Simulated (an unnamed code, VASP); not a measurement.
# SbAs: VASP beside the unnamed code

Wanted: the spread between two codes on one cell, functional and k mesh. The cell comes out of the VASP series on this material, whose earlier steps may have relaxed, scaled or displaced it; both programs get it as it stands.

Program: the unnamed code. Level of theory: plane waves, with VASP 6.6.1 beside it; relaxation of cell and atoms at PBEsol and relaxation of cell and atoms at PBEsol, spin-orbit coupling. Results are calculated unless marked as measured.

### 1. Starting point

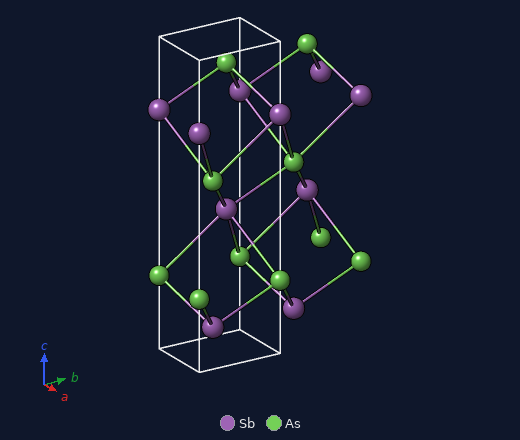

The cell as given, slightly off an axis (antimony purple, arsenic green). 1×2×1 cells are drawn. This picture shows the conventional cell, with its axes. Some periodic images of atoms are drawn too.

Structure file:

```cif
data_structure
_symmetry_space_group_name_H-M 'R3m:H'
_symmetry_Int_Tables_number 160
_cell_length_a 4.0611
_cell_length_b 4.0611
_cell_length_c 10.5007
_cell_angle_alpha 90.000
_cell_angle_beta 90.000
_cell_angle_gamma 120.000
_cell_volume 149.98
loop_
_atom_site_label
_atom_site_type_symbol
_atom_site_symmetry_multiplicity
_atom_site_Wyckoff_symbol
_atom_site_fract_x
_atom_site_fract_y
_atom_site_fract_z
_atom_site_occupancy
Sb1 Sb 3 a 0.66667 0.33333 0.09899 1
As1 As 3 a 0.00000 0.00000 0.23435 1
```

### 2. VASP: relaxation of cell and atoms, PBEsol

The relaxed volume is the usual yardstick between codes: its relative difference is about their pressure difference at one cell divided by the bulk modulus.

Lines of VASP's logs that name or quote its potential files are left out.

INCAR reads:

```
SYSTEM = SbAs
PREC = Accurate
ENCUT = 450
EDIFF = 1E-06
NELM = 100
ISMEAR = 1
SIGMA = 0.15
LREAL = .FALSE.
ALGO = Normal
GGA = PS
NBANDS = 11
LORBIT = 11
LWAVE = .FALSE.
LCHARG = .FALSE.
KPAR = 4
IBRION = 2
NSW = 50
ISIF = 3
EDIFFG = -0.004
```

POSCAR reads:

```
SbAs
1.0
    2.0305588057      1.1723436731      3.5002471791
   -2.0305588057      1.1723436731      3.5002471791
    0.0000000000     -2.3446873460      3.5002471791
Sb As
1 1
Direct
    0.7656552609      0.7656552609      0.7656552609
    0.2343467391      0.2343467391      0.2343467391
```

KPOINTS reads:

```
Automatic mesh
0
Gamma
14 14 14
0 0 0
```

PAW data sets: Sb and As (PBE family, release 64).

Command:

```
$ mpirun -np 4 vasp_std
```

Numbers of over 12 decimals in the logs are rounded to 6 here.

The program printed:

```text
[banner, memory and clock lines left out]
running    4 mpi-ranks, on    1 nodes
 distrk:  each k-point on    1 cores,    4 groups
 distr:  one band on    1 cores,    1 groups

 POSCAR found type information on POSCAR SbAs
 POSCAR found :  2 types and       2 ions
|                                                                             |
|               ----> ADVICE to this user running VASP <----                  |
|                                                                             |
|     You enforced a specific xc type in the INCAR file but a different       |
|     [... a line on the potential file left out ...]
|     I HOPE YOU KNOW WHAT YOU ARE DOING!                                     |
|                                                                             |

 LDA part: xc-table for (Slater+PW92), standard interpolation
 POSCAR, INCAR and KPOINTS ok, starting setup
 FFT: planning ... GRIDC
 FFT: planning ... GRID_SOFT
 FFT: planning ... GRID
 WAVECAR not read
 entering main loop
       N       E                     dE             d eps       ncg     rms          rms(c)
DAV:   1     0.299397302151E+02    0.29940E+02   -0.35662E+03  6336   0.655E+02
DAV:   2    -0.796978291027E+01   -0.37910E+02   -0.36568E+02  8666   0.110E+02
DAV:   3    -0.974816848529E+01   -0.17784E+01   -0.17648E+01  7604   0.267E+01
DAV:   4    -0.976213534809E+01   -0.13967E-01   -0.13963E-01  7255   0.275E+00
DAV:   5    -0.976225321919E+01   -0.11787E-03   -0.11787E-03  7395   0.278E-01    0.310E+00
DAV:   6    -0.969657256340E+01    0.65681E-01   -0.22572E-01  6699   0.164E+00    0.188E+00
DAV:   7    -0.969098164048E+01    0.55909E-02   -0.28739E-02  7440   0.843E-01    0.664E-01
DAV:   8    -0.968957874114E+01    0.14029E-02   -0.34612E-03  6777   0.283E-01    0.814E-02
DAV:   9    -0.968955832006E+01    0.20421E-04   -0.52294E-04  6981   0.121E-01    0.455E-02
DAV:  10    -0.968955902140E+01   -0.70134E-06   -0.25990E-05  7500   0.329E-02    0.214E-02
DAV:  11    -0.968955836868E+01    0.65272E-06   -0.14322E-05  6900   0.156E-02    0.363E-03
DAV:  12    -0.968955816759E+01    0.20109E-06   -0.10326E-06  3714   0.632E-03
   1 F= -.96895582E+01 E0= -.96897661E+01  d E =-.968956E+01
 curvature:   0.00 expect dE= 0.000E+00 dE for cont linesearch  0.000E+00
 trial: gam= 0.00000 g(F)=  0.123E-05 g(S)=  0.356E-06 ort = 0.000E+00 (trialstep = 0.100E+01)
 search vector abs. value=  0.158E-05
 reached required accuracy - stopping structural energy minimisation
```

OUTCAR, selected parts (step 2):

```text
ion  position               nearest neighbor table
   1  0.766  0.766  0.766-   2 2.74   2 2.74   2 2.74   2 3.13   2 3.13   2 3.13
   2  0.234  0.234  0.234-   1 2.74   1 2.74   1 2.74   1 3.13   1 3.13   1 3.13

  LATTYP: Found a trigonal (rhomboedric) cell.
 ALAT       =     4.2129905134
 COS(alpha) =     0.5353989618

 Subroutine GETGRP returns: Found  6 space group operations
 (whereof  6 operations were pure point group operations)

The static configuration has the point symmetry C_3v.

 Found    288 irreducible k-points:

   k-points           NKPTS =    288   k-points in BZ     NKDIM =    288   number of bands    NBANDS=     11

   dimension x,y,z NGX =    30 NGY =   30 NGZ =   30
   dimension x,y,z NGXF=    60 NGYF=   60 NGZF=   60

   ENCUT  =  450.0 eV  33.07 Ry    5.75 a.u.   7.29  7.29  7.29*2*pi/ulx,y,z

   NELECT =      10.0000    total number of electrons

 k-points in reciprocal lattice and weights: Automatic mesh
   0.00000000  0.00000000  0.00000000       0.000
   0.07142857  0.00000000  0.00000000       0.002
   0.14285714 -0.00000000 -0.00000000       0.002
   0.21428571  0.00000000  0.00000000       0.002
   0.28571429  0.00000000 -0.00000000       0.002
   0.35714286  0.00000000 -0.00000000       0.002
   0.42857143  0.00000000  0.00000000       0.002
   0.50000000  0.00000000  0.00000000       0.001
   0.07142857  0.07142857  0.00000000       0.002
[...]
-0.42857143  0.50000000  0.42857143       0.002
   0.50000000  0.50000000  0.50000000       0.000

 average (electrostatic) potential at core
       1 -86.2652       2 -48.1534

 E-fermi :   6.6554

 k-point     1 :       0.0000    0.0000    0.0000
  band No.  band energies     occupation
      1      -7.2003      2.00000
      2       1.5552      2.00000
      3       4.5536      2.00000
      4       4.7562      2.00000
      5       4.7562      2.00000
      6       9.1769     -0.00000
      7       9.8600      0.00000
      8       9.8600      0.00000
      9      12.2898      0.00000
     10      12.2898      0.00000
    ...

 k-point     2 :       0.0714    0.0000    0.0000
  band No.  band energies     occupation
      1      -7.1391      2.00000
      2       1.2697      2.00000
      3       4.5757      2.00000
      4       4.7424      2.00000
      5       4.8734      2.00000
      6       9.1315     -0.00000
      7       9.6746      0.00000
      8       9.6920      0.00000
      9      12.0001      0.00000
     10      12.2885      0.00000
    ...

 k-point     3 :       0.1429   -0.0000   -0.0000
  band No.  band energies     occupation
      1      -6.9565      2.00000
      2       0.5676      2.00000
      3       4.5806      2.00000
      4       4.7082      2.00000
      5       5.1572      2.00000
      6       8.9017     -0.00000
      7       9.2146     -0.00000
      8       9.2415     -0.00000
      9      11.7148      0.00000
     10      12.2990      0.00000
    ...

  Total       -0.0026058     -0.0026058      0.0010841     -0.0000000      0.0000000      0.0000000
  in kB       -0.0835091     -0.0835091      0.0347420     -0.0000000      0.0000000      0.0000000
  external PRESSURE =      -0.0440920 kB  Pullay stress =       0.0000000 kB

  energy-cutoff  :      450.00
  volume of cell :       49.99
      direct lattice vectors                 reciprocal lattice vectors
     2.030558806  1.172343673  3.500247179     0.246237636  0.142165365  0.095231370
    -2.030558806  1.172343673  3.500247179    -0.246237636  0.142165365  0.095231370
     0.000000000 -2.344687346  3.500247179     0.000000000 -0.284330731  0.095231370

 POSITION                                       TOTAL-FORCE (eV/Angst)
 -----------------------------------------------------------------------------------
      0.00000      0.00000      8.03995         0.000000      0.000000      0.003568
      0.00000      0.00000      2.46081         0.000000     -0.000000     -0.003568
 -----------------------------------------------------------------------------------
    total drift:                                0.000000     -0.000000     -0.000072

  FREE ENERGIE OF THE ION-ELECTRON SYSTEM (eV)
  ---------------------------------------------------
  free  energy   TOTEN  =        -9.6895581676 eV

  energy  without entropy=       -9.6901819954  energy(sigma->0) =       -9.68976611

 reached required accuracy - stopping structural energy minimisation

 total charge
# of ion       s       p       d       tot
------------------------------------------
    1        1.230   1.095   0.046   2.371
    2        1.292   1.382   0.038   2.713
--------------------------------------------------
tot          2.522   2.477   0.084   5.084

[... 3 further parts left out ...]
```

CONTCAR:

```
SbAs
   1.00000000000000
     2.0305588057000001    1.1723436731000001    3.5002471791000001
    -2.0305588057000001    1.1723436731000001    3.5002471791000001
     0.0000000000000000   -2.3446873460000002    3.5002471791000001
  Sb              As
     1     1
Direct
     0.7656552608999974    0.7656552608999974    0.7656552608999974
     0.2343467390999976    0.2343467390999976    0.2343467390999976
```

### 3. The unnamed code: relaxation of cell and atoms, PBEsol

The unnamed code runs on its default PAW (the set named soft_2) files.

The same cell, functional, mesh and smearing now go to the unnamed code, which takes its cutoff from its data sets.

input.yaml reads:

```yaml
crystal:
  lattice:
    - [2.0305588057, 1.1723436731, 3.5002471791]
    - [-2.0305588057, 1.1723436731, 3.5002471791]
    - [0.0, -2.344687346, 3.5002471791]
  atoms:
    - { symbol: Sb, position: [0.7656552609, 0.7656552609, 0.7656552609] }
    - { symbol: As, position: [0.2343467391, 0.2343467391, 0.2343467391] }
hamiltonian:
  xc: pbesol
  pseudopotentials: { kind: paw }
kpoints:
  mp_grid: { grid: [14, 14, 14] }
scf:
  occupations: { method: methfessel_paxton, width: 0.15 }
relax:
  f_tol: 0.01
  max_steps: 60
  cell: { stress_tol: 0.05 }
output:
  forces: true
  stress: true
```

Command:

```
$ dft run input.yaml --threads 4 --pin off --max-ram 9216MiB --backend cpu --events-out ev --progress --plain --runs-dir out
```

The program printed:

```text
Engine: dft, aarch64-unknown-linux-gnu
Pseudopotentials: kind: paw
Pseudopotential: Sb, paw, valence charge 15, recommended cutoff 420 eV (normal), Sb.paw
Pseudopotential: As, paw, valence charge 15, recommended cutoff 420 eV (normal), As.paw
Functional definition: PBEsol
  exchange = pbesol_x
  correlation = pbesol_c
Crystal: 2 atoms, lattice volume = 49.994 Å³
Basis set: ecut = 420 eV, 965 PW (Γ), exchange–correlation on 60×60×60 points (8 copies of the dense FFT grid, shifted against one another)
Bands: 19, of which v1, the nominal top of the filled ones, is band 15 counted from 1 (14 counted from 0)
Symmetry: 6 space group operations
Space group: R3m (ITA 160), of the structure as read, at distance tolerance 3.7e-5 Å
k-points: 288 of 2744 (time reversal used)
Non-local potential: Sb, projectors of the file, l = 0: 2, l = 1: 2, l = 2: 2, l = 3: 2
Non-local potential: As, projectors of the file, l = 0: 2, l = 1: 2, l = 2: 3, l = 3: 1
PAW form: soft (Blöchl's): semilocal exchange-correlation on the pseudo side does not see the compensation charge
PAW frozen core: Sb, regenerated for the run's functional, and the local potential with it (the file was generated under x = pbe(κ = 0.804, μ = 0.219515), c = pbe(β = 0.066725))
PAW frozen core: As, regenerated for the run's functional, and the local potential with it (the file was generated under x = pbe(κ = 0.804, μ = 0.219515), c = pbe(β = 0.066725))
PAW one-centre angular grid: Sb, 590 points (default); XC on 64 Gauss nodes
PAW one-centre angular grid: As, 590 points (default); XC on 64 Gauss nodes
Initial density: superposition of atomic densities (neutral atoms: chi_scale 0, normalization atom), corrected by the library's trained network
Initial wavefunctions: pseudopotential atomic-orbital guess
Functional: x = pbesol(κ = 0.804, μ = 0.123457), c = pbesol(β = 0.046)
SCF iter   1: F=—  HF=-11221.130669 eV  |F-HF|=—  |Δ(HF+E_count)|=         —  Δρ=3.35e-3  dr2=9.17e-3  ethr=1.77e-3  ⟨swp⟩=5.3  Hψ=26212  notcnv=0
preconditioner: auto → none  [insulator: Δε(μ)=0.158 eV  Ē_g=9.425 eV  σ=0.150 eV  W_gap=0.55  n_scr=14 (ndim 8)  ℏωp=16.6 eV  f_vac=0.002  D(μ)=0.10/eV (n_scr^D=0)  ε∞_Penn≈4.1]
SCF iter   2: F=—  HF=-11221.127219 eV  |F-HF|=—  |Δ(HF+E_count)|=   3.45e-3  S|Δr|=    0.00e0  Δρ=1.63e-3  dr2=1.88e-3  ethr=3.06e-5  ⟨swp⟩=2.5  Hψ=11491  notcnv=0
SCF iter   3: F=—  HF=-11221.126839 eV  |F-HF|=—  |Δ(HF+E_count)|=   3.80e-4  S|Δr|=    0.00e0  Δρ=5.36e-4  dr2=2.52e-4  ethr=6.25e-6  ⟨swp⟩=2.5  Hψ=8284  notcnv=0
SCF iter   4: F=—  HF=-11221.126780 eV  |F-HF|=—  |Δ(HF+E_count)|=   5.85e-5  S|Δr|=    0.00e0  Δρ=1.36e-4  dr2=9.06e-6  ethr=8.39e-7  ⟨swp⟩=2.8  Hψ=8123  notcnv=0
SCF iter   5: F=—  HF=-11221.126782 eV  |F-HF|=—  |Δ(HF+E_count)|=   2.01e-6  S|Δr|=    0.00e0  Δρ=3.54e-5  dr2=2.56e-7  ethr=3.02e-8  ⟨swp⟩=2.0  Hψ=8353  notcnv=0
SCF iter   6: F=-11221.126783 eV  HF=-11221.126783 eV  |F-HF|=8.38e-8  |Δ(HF+E_count)|=   3.60e-7  S|Δr|=    0.00e0  Δρ=1.44e-5  dr2=3.53e-8  ethr=3.33e-10  ⟨swp⟩=4.8  Hψ=18638  notcnv=0
SCF 1 converged in 6 iterations: F = -11221.126783 eV  dr2 = 3.53e-8
  greatest PAW one-centre occupation: 0.999 electrons in one spin orbital (limit 2), on the As atom at site 1 (counted from 0), in its partial waves of l = 2
relax step   1: F+E_penalty+E_count = -11221.12678285 eV  Δ(F+E_penalty+E_count) = +0.000e0 eV  max|allowed force component| = 5.432e-2 eV/Å  Δτ_max = 0.0000 Å  P = -0.210 GPa  Ω = 49.994 Å³  (6 SCF iters, dr2 threshold 1.00e-7 eV, accepted)
[...]
relax step   2: F+E_penalty+E_count = -11221.12691096 eV  Δ(F+E_penalty+E_count) = -1.281e-4 eV  max|allowed force component| = 4.673e-2 eV/Å  Δτ_max = 0.0091 Å  P = +0.238 GPa  Ω = 49.886 Å³  energy of the carried Pulay correction = +2.243e-5 eV  (4 SCF iters, dr2 threshold 1.84e-7 eV, accepted)
[...]
relax step   3: F+E_penalty+E_count = -11221.12715671 eV  Δ(F+E_penalty+E_count) = -2.457e-4 eV  max|allowed force component| = 1.343e-3 eV/Å  Δτ_max = 0.0034 Å  P = +0.020 GPa  Ω = 49.973 Å³  energy of the carried Pulay correction = +4.332e-6 eV  (4 SCF iters, dr2 threshold 2.00e-7 eV, accepted)
[...]
relax step   4: F+E_penalty+E_count = -11221.12715163 eV  Δ(F+E_penalty+E_count) = +5.075e-6 eV  max|allowed force component| = 1.322e-3 eV/Å  Δτ_max = 0.0000 Å  P = +0.020 GPa  Ω = 49.973 Å³  stress off target by 4.23e-2 GPa  SCF on the basis re-selected at this cell (its energy is not comparable with the rows above)  (4 SCF iters)
basis re-selected at this cell: Δ(F+E_penalty+E_count) = +5.075e-6 eV, ΔP = +0.000 GPa vs the last step (what re-selecting the basis moved, of the pressure what is left beyond the Pulay correction that the steps carried, after the strain that the cell walked since its last selection, with what the two solves' SCF thresholds leave and, on support functions, any second-order correction that the steps lacked; it is no m [...]
SCF converged after 4 iterations
Stability not checked: this state was not tested for a lower state beside it, because cold or Methfessel-Paxton smearing, or corrected tetrahedra, fill the levels in a way that the test cannot read (fill_not_monotonic; see scf.lower_state_search)
Free energy (F): -11221.127152 eV
Harris-Foulkes:  -11221.127152 eV  (|F-HF|=0.00e0)
Internal energy: -11221.127749 eV  (E = F + TS)
E sigma→0 (E₀):  -11221.127301 eV
Entropy (-TS):   0.000597 eV (0.298 meV/atom)
Fermi energy:    10.638060 eV
--- Per-component energies (eV) ---
  E_band       = -392.393841
  E_kinetic    = 310.289550
  E_local      = -3224.492722  (includes V_loc(G=0)·N_el)
  E_nonlocal   = -304.488910
  E_hartree    = 1632.043448
  E_xc         = -216.480670
  E_vxc        = -176.205714  (∫ρ·V_xc dr)
  E_paw        = -6291.824484  (= ΣΔE_a)
  E_vpaw       = -261.582982  (= ΣTr[D̂ρ^β])
  E_aug_tail   = 0.000006  (compensation charges beyond the density's cutoff)
  E_ewald      = -3127.472252
  E_core_change = 1.298286  (= ΣΔE_core)
  E_smearing   = 0.000597  (= −TS)
  E_closure    = 0.000000  (closes the sum)
  Σ components = -11221.127152   (vs F -11221.127152, Δ=0.00e0)
--- Forces (eV/Å), atoms counted from 1 ---
  atom   1  Sb     0.00000000     0.00000000     0.00132194
  atom   2  As     0.00000000    -0.00000000    -0.00132185
  max |Σ_I F_I| component: 9.22e-8 eV/Å
--- Stress (GPa, compression-positive) ---
        0.009539      -0.000000      -0.000000
       -0.000000       0.009539       0.000000
       -0.000000       0.000000       0.042292
  P = ⅓ Tr σ = 0.0205 GPa (0.205 kbar)
--- Relaxed structure (3 steps of the walk, 3 accepted, 1 SCFs on fresh bases) ---
  F+E_penalty+E_count = -11221.12715163 eV   max|allowed force component| = 1.322e-3 eV/Å   (the final SCF, on the basis selected at the relaxed cell)
  cell:  # Å, volume = 49.9734 Å³
    - [2.028251, 1.171011, 3.506750]
    - [-2.028251, 1.171011, 3.506750]
    - [1.9721332940798196e-19, -2.342023, 3.506750]
  atoms:
    - { symbol: Sb, position: [0.766195, 0.766195, 0.766195] }
    - { symbol: As, position: [0.233807, 0.233807, 0.233807] }
```

Elapsed: 15 s, on 4 threads of Arm Neoverse V2, shared host; peak memory 0.61 GiB.

### 4. Differences

Known differences besides the PAW data sets themselves: both relaxations stop at a tolerance, which leaves soft axes loose, and VASP keeps its plane-wave basis; the data sets hold 30 valence electrons in the unnamed code (default PAW (the set named soft_2) files) and 10 in VASP; the cutoff is 420 eV in the unnamed code and 450 eV in VASP; the unnamed code makes its cores anew for this functional, VASP keeps those of its PBE data sets; VASP leaves aspherical gradient terms in its spheres out (LASPH is not set), the unnamed code keeps them; the unnamed code adds a Pulay correction to the stress that steers its cell, VASP none. Total energies have different zeros and are not compared.

Both answers:

```csv
quantity,unnamed code,VASP,difference
volume (Å³),49.97,49.99,-0.04 %
"edge a after relaxation, in the typed setting (Å)",4.217,4.213,+0.09 %
```

The walks stopped with 0.02 GPa left in the unnamed code and 0.00 GPa in VASP; each walk ends within a tolerance, so the volume difference is uncertain by about these residues over the bulk modulus, most in soft cells.

[end of part 1 of 2]

[Lines on the potential files, build, host, timing and source positions are cut from VASP's logs without a mark.]

[Logs are printed without paths, hosts, clocks, repeated set-up lines and the standing remarks that a program may print on its own settings, such as how far it seeks lower states.]

[Hosts, paths, dates, database ids (printed as entryN), source tags and the programs' standing remarks are cut or masked in the printed files.]
